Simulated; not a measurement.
# Density of states of GeSe monolayer

GeSe monolayer, with a = 3.820 Å and b = 4.380 Å in the plane. Calculated with the PBEsol functional (a plane-wave cutoff of 420 eV and 8 × 6 × 1 k-points). The curves are smoothed (Gaussian, σ = 0.27 eV). Zero is the top of the valence band.

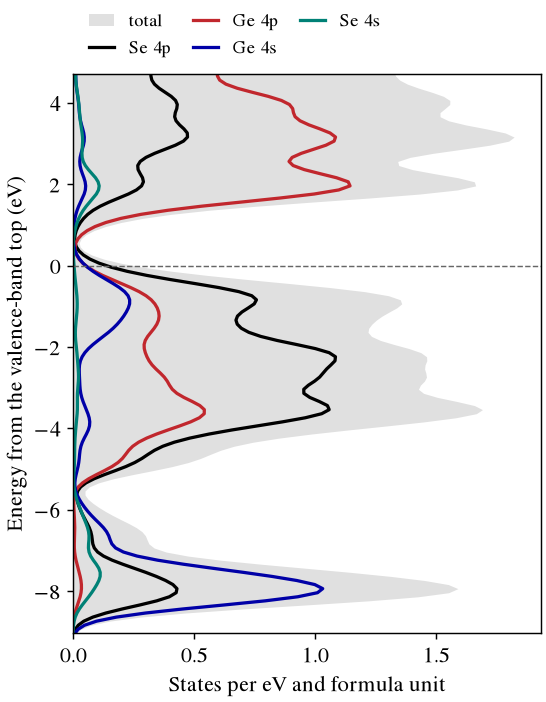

## Read from the plot

1. What are the lowest empty states made of?
2. Where in the plot is the highest peak of filled states, and what makes it?
3. Which shell makes up most of the top of the valence band?
4. Which shell gives the states between −8.4 and −5.8 eV, and how many electrons per formula unit do they hold?

## Answers

1. Mainly Ge 4p (69 %) with Se 4p (17 %), counted over 1.5 eV from the edge.
2. Near −3.5 eV; mostly Se 4p (63 %) with Ge 4p (32 %).
3. A mix of Se 4p (57 %), Ge 4p (22 %) and Ge 4s (18 %), counted over the uppermost 1 eV.
4. Mainly Ge 4s (61 %) with Se 4p (27 %); 2 electrons.

PBEsol as a rule gives too small a gap.

Measured cost: 12 s on 4 threads of Intel Xeon Platinum 8488C (Sapphire Rapids), shared host (SCF, states at listed k-points, fields at the nuclei and DOS, PBEsol, GeSe, 4 atoms, k-mesh 8×6×1, cutoff 420 eV).
